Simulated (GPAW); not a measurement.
# Ge (Germanium) (Fd-3m) in GPAW: notebook

Runs on Ge (Germanium). Level: PBE. Tasks: single point.

Everything below comes from runs of GPAW 26.7.0. Logs are shortened: lines on timing, memory, paths and dates and some standing lists are left out, and cuts for length are marked. The log counts tension as positive stress, the text compression.

**What was measured.**

From “Temperature-dependent photoluminescence in Ge: experiment and theory”, 2020, arxiv:2003.00143, for a bulk crystal of Ge at 0 K: band gap 0.744 eV (indirect).

How close the calculation comes is told below.

## Step 1: Starting point

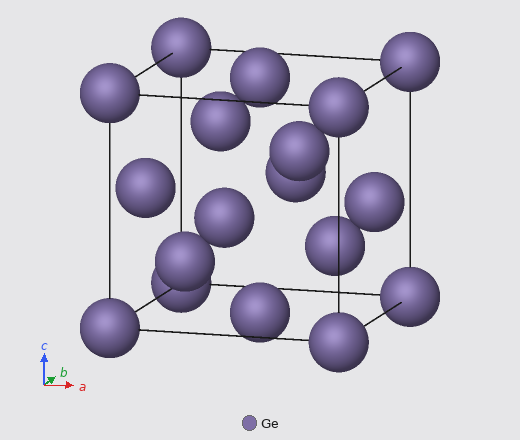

The structure, seen slightly off an axis (germanium purple).

## Step 2: Single point, PBE

Contents of run.py:

```python
import spglib
from ase import Atoms
from ase.dft.bandgap import bandgap
from ase.io import read, write
from ase.units import GPa
from gpaw import GPAW, PW, setup_paths

setup_paths.insert(0, '.')

atoms = read('Ge.cif')
cell, positions, numbers = spglib.find_primitive(
    (atoms.cell[:], atoms.get_scaled_positions(), atoms.numbers), symprec=1e-4)
atoms = Atoms(numbers, cell=cell, scaled_positions=positions, pbc=True)

calc = GPAW(mode=PW(400),
            xc='PBE',
            kpts={'size': (7, 7, 7), 'gamma': True},
            occupations={'name': 'fermi-dirac', 'width': 0.01},
            nbands=11,
            convergence={'density': 1e-05, 'energy': 1e-05},
            maxiter=150,
            txt='gpaw.txt')
atoms.calc = calc
energy = atoms.get_potential_energy()
forces = atoms.get_forces()
stress = atoms.get_stress()
calc.write('gs.gpw')
write('result.traj', atoms)
print(f'Energy: {energy:.6f} eV')
print('Forces (eV/A):')
print(forces.round(4))
print('Stress (GPa):', (stress / GPa).round(3))
print('Fermi level:', round(calc.get_fermi_level(), 4), 'eV')
print(f'Gap: {bandgap(calc)[0]:.4f} eV, direct: {bandgap(calc, direct=True)[0]:.4f} eV')
```

Contents of Ge.cif:

```cif
data_Ge
_cell_length_a 5.65782000
_cell_length_b 5.65782000
_cell_length_c 5.65782000
_cell_angle_alpha 90.00000000
_cell_angle_beta 90.00000000
_cell_angle_gamma 90.00000000
_space_group_name_H-M_alt 'Fd-3m'
_space_group_name_Hall 'F 4d 2 3 -1d'
_space_group_IT_number 227
loop_
_space_group_symop_operation_xyz
'x,y,z'
'-y+1/4,x+1/4,z+1/4'
'-x,-y+1/2,z+1/2'
'y+3/4,-x+1/4,z+3/4'
'x,-y,-z'
'-y+1/4,-x+3/4,-z+3/4'
'-x,y+1/2,-z+1/2'
'y+3/4,x+3/4,-z+1/4'
'z,x,y'
'z+1/4,-y+1/4,x+1/4'
'z+1/2,-x,-y+1/2'
'z+3/4,y+3/4,-x+1/4'
'-z,x,-y'
'-z+3/4,-y+1/4,-x+3/4'
'-z+1/2,-x,y+1/2'
'-z+1/4,y+3/4,x+3/4'
'y,z,x'
'x+1/4,z+1/4,-y+1/4'
'-y+1/2,z+1/2,-x'
'-x+1/4,z+3/4,y+3/4'
'-y,-z,x'
'-x+3/4,-z+3/4,-y+1/4'
'y+1/2,-z+1/2,-x'
'x+3/4,-z+1/4,y+3/4'
'-x+1/4,-y+1/4,-z+1/4'
'y,-x,-z'
'x+1/4,y+3/4,-z+3/4'
'-y+1/2,x,-z+1/2'
'-x+1/4,y+1/4,z+1/4'
'y,x+1/2,z+1/2'
'x+1/4,-y+3/4,z+3/4'
'-y+1/2,-x+1/2,z'
'-z+1/4,-x+1/4,-y+1/4'
'-z,y,-x'
'-z+3/4,x+1/4,y+3/4'
'-z+1/2,-y+1/2,x'
'z+1/4,-x+1/4,y+1/4'
'z+1/2,y,x+1/2'
'z+3/4,x+1/4,-y+3/4'
'z,-y+1/2,-x+1/2'
'-y+1/4,-z+1/4,-x+1/4'
[... 89 lines left out ...]
'-z+1/4,x+1/4,y+1/4'
'-z,-y+1/2,x+1/2'
'z+3/4,-x+1/4,y+3/4'
'z,y,x'
'z+1/4,x+1/4,-y+1/4'
'z+1/2,-y+1/2,-x'
'-y+3/4,-z+1/4,-x+3/4'
'-x+1/2,-z,y+1/2'
'y+1/4,-z+3/4,x+3/4'
'x+1/2,-z+1/2,-y'
'y+3/4,z+1/4,-x+3/4'
'x,z+1/2,y+1/2'
'-y+1/4,z+3/4,x+3/4'
'-x,z,-y'
'x+1/2,y+1/2,z'
'-y+3/4,x+3/4,z+1/4'
'-x+1/2,-y,z+1/2'
'y+1/4,-x+3/4,z+3/4'
'x+1/2,-y+1/2,-z'
'-y+3/4,-x+1/4,-z+3/4'
'-x+1/2,y,-z+1/2'
'y+1/4,x+1/4,-z+1/4'
'z+1/2,x+1/2,y'
'z+3/4,-y+3/4,x+1/4'
'z,-x+1/2,-y+1/2'
'z+1/4,y+1/4,-x+1/4'
'-z+1/2,x+1/2,-y'
'-z+1/4,-y+3/4,-x+3/4'
'-z,-x+1/2,y+1/2'
'-z+3/4,y+1/4,x+3/4'
'y+1/2,z+1/2,x'
'x+3/4,z+3/4,-y+1/4'
'-y,z,-x'
'-x+3/4,z+1/4,y+3/4'
'-y+1/2,-z+1/2,x'
'-x+1/4,-z+1/4,-y+1/4'
'y,-z,-x'
'x+1/4,-z+3/4,y+3/4'
'-x+3/4,-y+3/4,-z+1/4'
'y+1/2,-x+1/2,-z'
'x+3/4,y+1/4,-z+3/4'
'-y,x+1/2,-z+1/2'
'-x+3/4,y+3/4,z+1/4'
'y+1/2,x,z+1/2'
'x+3/4,-y+1/4,z+3/4'
'-y,-x,z'
'-z+3/4,-x+3/4,-y+1/4'
'-z+1/2,y+1/2,-x'
'-z+1/4,x+3/4,y+3/4'
'-z,-y,x'
'z+3/4,-x+3/4,y+1/4'
'z,y+1/2,x+1/2'
'z+1/4,x+3/4,-y+3/4'
'z+1/2,-y,-x+1/2'
'-y+3/4,-z+3/4,-x+1/4'
'-x+1/2,-z+1/2,y'
'y+1/4,-z+1/4,x+1/4'
'x+1/2,-z,-y+1/2'
'y+3/4,z+3/4,-x+1/4'
'x,z,y'
'-y+1/4,z+1/4,x+1/4'
'-x,z+1/2,-y+1/2'
loop_
_atom_site_label
_atom_site_type_symbol
_atom_site_symmetry_multiplicity
_atom_site_Wyckoff_symbol
_atom_site_fract_x
_atom_site_fract_y
_atom_site_fract_z
_atom_site_occupancy
Ge1 Ge 8 a 0.2500000000 0.2500000000 0.2500000000 1
```

Potentials or basis: PAW data sets generated in the run's folder for this functional, pw.

Started as:

```console
gpaw-setup -f PBE Ge
OMP_NUM_THREADS=1 python run.py
```

gpaw.txt:

```text
__  _  _
 | _ |_)|_||  |
 |__||  | ||/\| - 26.7.0

Input parameters:
  mode=PW(ecut=400.0),
  convergence={'density': 1e-05, 'energy': 1e-05},
  kpts=MonkhorstPack(size=(7, 7, 7), gamma=True),
  maxiter=150,
  nbands=11,
  occupations=Occupations(name='fermi-dirac', width=0.01),
  xc=XC(name='PBE')

Diagonalizing LCAO Hamiltonian
Converting LCAO to pw mode

           Ge

       Ge

Atoms  # Å, Bohr magnetons
|   | symbol |        x |        y |        z |    initial magnetic moments |
|---|--------|----------|----------|----------|-----------------------------|
| 0 |     Ge | 1.414455 | 1.414455 | 1.414455 | ( 0.0000,  0.0000,  0.0000) |
| 1 |     Ge | 0.000000 | 0.000000 | 0.000000 | ( 0.0000,  0.0000,  0.0000) |

Unit cell  # Å
| periodic |        x |        y |        z |  lengths |    angles |
|----------|----------|----------|----------|----------|-----------|
|      yes | 0.000000 | 2.828910 | 2.828910 | 4.000683 | 60.000000 |
|      yes | 2.828910 | 0.000000 | 2.828910 | 4.000683 | 60.000000 |
|      yes | 2.828910 | 2.828910 | 0.000000 | 4.000683 | 60.000000 |

Number of symmetries: 24
Symmetry operations  # r_c * U_cc + t_c -> r_c
|    | kind |            matrix            |
|----|------|------------------------------|
|  0 |  E   |  1, 0, 0,  0, 1, 0,  0, 0, 1 |
|  1 |  σ   |  1, 0, 0,  0, 0, 1,  0, 1, 0 |
|  2 |  σ   |  1, 0,-1,  0, 1,-1,  0, 0,-1 |
|  3 |  C3  |  1, 0,-1,  0, 0,-1,  0, 1,-1 |
|  4 |  C3  |  1,-1, 0,  0,-1, 1,  0,-1, 0 |
|  5 |  σ   |  1,-1, 0,  0,-1, 0,  0,-1, 1 |
|  6 |  σ   |  0, 1, 0,  1, 0, 0,  0, 0, 1 |
|  7 |  C3  |  0, 1, 0,  0, 0, 1,  1, 0, 0 |
|  8 |  C2  |  0, 1,-1,  1, 0,-1,  0, 0,-1 |
|  9 |  S4  |  0, 1,-1,  0, 0,-1,  1, 0,-1 |
| 10 |  C3  |  0, 0, 1,  1, 0, 0,  0, 1, 0 |
| 11 |  σ   |  0, 0, 1,  0, 1, 0,  1, 0, 0 |
| 12 |  S4  |  0, 0,-1,  1, 0,-1,  0, 1,-1 |
| 13 |  C3  |  0, 0,-1,  0, 1,-1,  1, 0,-1 |
| 14 |  S4  |  0,-1, 1,  1,-1, 0,  0,-1, 0 |
| 15 |  C2  |  0,-1, 1,  0,-1, 0,  1,-1, 0 |
| 16 |  C3  |  0,-1, 0,  1,-1, 0,  0,-1, 1 |
| 17 |  S4  |  0,-1, 0,  0,-1, 1,  1,-1, 0 |
| 18 |  S4  | -1, 1, 0, -1, 0, 1, -1, 0, 0 |
| 19 |  C3  | -1, 1, 0, -1, 0, 0, -1, 0, 1 |
| 20 |  C3  | -1, 0, 1, -1, 1, 0, -1, 0, 0 |
| 21 |  S4  | -1, 0, 1, -1, 0, 0, -1, 1, 0 |
| 22 |  σ   | -1, 0, 0, -1, 1, 0, -1, 0, 1 |
| 23 |  C2  | -1, 0, 0, -1, 0, 1, -1, 1, 0 |

BZ-sampling:
  Number of BZ points: 343
  Number of IBZ points: 20

  Monkhorst-Pack size: [7, 7, 7]
  Monkhorst-Pack shift: [0, 0, 0]

K-points  # in reciprocal-cell coordinates
|     |                                coordinates |     weight |
|-----|--------------------------------------------|------------|
|   0 | (  0.00000000,   0.00000000,   0.00000000) | 0.00291545 |
|   1 | (  0.14285714,   0.14285714,   0.00000000) | 0.01749271 |
|   2 | (  0.14285714,   0.14285714,   0.14285714) | 0.02332362 |
|   3 | (  0.28571429,   0.14285714,   0.14285714) | 0.03498542 |
|   4 | (  0.28571429,   0.28571429,   0.00000000) | 0.01749271 |
|   5 | (  0.28571429,   0.28571429,   0.14285714) | 0.06997085 |
|   6 | (  0.28571429,   0.28571429,   0.28571429) | 0.02332362 |
|   7 | (  0.42857143,  -0.28571429,  -0.28571429) | 0.03498542 |
|   8 | (  0.42857143,   0.28571429,  -0.42857143) | 0.13994169 |
|   9 | (  0.42857143,   0.28571429,  -0.28571429) | 0.06997085 |
| ... |                                            |            |
|  19 | (  0.42857143,   0.42857143,   0.42857143) | 0.02332362 |

Plane wave coefficients: 869
Cutoff: 400.0 eV

Spin-components: 1 (collinear spins)
Bands:           11
Projectors:      10
Spin-degeneracy: 2
Datatype:        complex128

Density:
  Valence electrons: 8.0
  Components: 1
  Grid points: [20 20 20]
  Charge: 0.0  # |e|

Potential:
  Grid points: [20 20 20]

species:
  Ge:
    name:    Germanium
    Z:       32.0
    valence: 4
    core:    28
    charge:  0.0  # [|e|]
    compensation charges:
      type: gauss
      rc: 0.32  # [Å]
      lmax: 2
    cutoffs:
      filter: 1.77  # [Å]
      core: 3.42  # [Å]
    projectors
    | kind |    occ | energy [eV] | rcut [Å] |
    |------|--------|-------------|----------|
    |   4s |  2.000 |     -11.726 |    1.005 |
    |   4p |  2.000 |      -3.896 |    1.005 |
    |    s |        |      15.485 |    1.005 |
    |    p |        |      23.315 |    1.005 |
    |    d |        |       0.000 |    1.005 |

    Using partial waves for Ge as LCAO basis

Reference energy: -114195.277278  # eV

eigensolver:
  PPCG
  Converge bands: occupied
  niter=2

density mixing:
  MSR1-Mixer
  Pratt-step length: 0.05
  Maximum mixing coefficient: 0.75
  Old densities: 10
  SVD Regularization: 0.005
  Good broyden scale: 1.0
  Trust region scale: 1.0
  Backstep threshold: 4.0
  History deletion threshold: 6.0
  Fourier metric: weight=20.0, sigma=0.015

occupation numbers:
  Fermi-Dirac:
    width: 0.0100  # eV

poisson solver:
  ecut: 3200.0  # eV

xc functional:
  name: PBE with 2 nearest neighbor stencil

convergence criteria:
- Maximum integral of absolute [dens]ity change: 1e-05 electrons / valence electron
- Maximum [total energy] change in last 3 cyles: 1e-05 eV / valence electron
- Maximum integral of absolute [eigenst]ate change: 4e-08 eV^2 / valence electron
maximum number of iterations: 150

SCF iterations
|iter     | |      energy | eigst |  dens |
|---------|-|-------------|-------|-------|
|iter:   1| |   -9.011710 | -0.47 |       |
|iter:   2| |   -9.008926 | -2.71 | -0.91 |
|iter:   3| |   -8.977584 | -2.69 | -0.93 |
|iter:   4| |   -8.977604 | -3.59 | -1.53 |
|iter:   5| |   -8.977693 | -5.25 | -2.49 |
|iter:   6| |   -8.977699 | -6.80 | -3.15 |
|iter:   7| |   -8.977700c| -7.96c| -3.78 |
|iter:   8| |   -8.977699c| -8.48c| -5.08c|

Converged in 8 steps
Energy contributions relative to reference atoms: (reference = -114195.277278)

Energy contributions:
  Kinetic:          26.080589
  Coulomb:         -23.242726
  Zero:              0.006618
  External:          0.000000
  Xc:              -11.822174
  Entropy:          -0.000012
  Spinorbit:         0.000000
  ----------------------------
  Free energy:      -8.977705
  Extrapolated:     -8.977699

dipole moment: (-21.698098, -21.698098, -21.698098)  # |e|*Ang

Fermi level: 6.033
Eigenvalues  # (at kpt = [0.000, 0.000, 0.000])
| band index |      eig [eV] | occ [0-2] |
|------------|---------------|-----------|
|          0 |        -6.775 |     2.000 |
|          1 |         5.982 |     1.988 |
|          2 |         5.982 |     1.988 |
|          3 |         5.982 |     1.988 |
|          4 |         6.073 |     0.037 |
|          5 |         8.540 |     0.000 |
|          6 |         8.540 |     0.000 |
|          7 |         8.540 |     0.000 |
|          8 |        12.432 |     0.000 |
|          9 |        15.368 |     0.000 |
|         10 |        15.368 |     0.000 |

Gap: 0.091 eV
Transition (v -> c):
  (s=0, k=0, n=3, [0.00, 0.00, 0.00]) -> (s=0, k=0, n=4, [0.00, 0.00, 0.00])
No difference between direct/indirect transitions

Forces  # eV/Ang
|        x |        y |        z |
|----------|----------|----------|
| -0.00000 | -0.00000 | -0.00000 |  # Ge   0
|  0.00000 | -0.00000 | -0.00000 |  # Ge   1

Stress tensor  # eV/Ang^3
|         x |         y |         z |
|-----------|-----------|-----------|
| -0.023773 | -0.000000 | -0.000000 |
| -0.000000 | -0.023773 |  0.000000 |
| -0.000000 |  0.000000 | -0.023773 |

# Writing to gs.gpw (mode='')
```

Run time: 5 s. Hardware: 1 thread of AMD EPYC 7R13 (Zen 3), shared host; peak memory 0.13 GiB.

The run converged, but some of its settings lie outside the range that counts as converged, so its numbers aren't taken as properties of the crystal.

What came out:

| Quantity | Value |
| --- | --- |
| Free energy | -8.9777 eV |
| Pressure | 3.8 GPa |
| Band gap on the k mesh | 0.09 eV, direct |

Caveat: the cutoff is short for stress and forces, so pressures can be off by a GPa or more; an odd mesh through Γ misses points on the zone boundary, where band edges often lie.

(Part 1 of 2 ends here.)
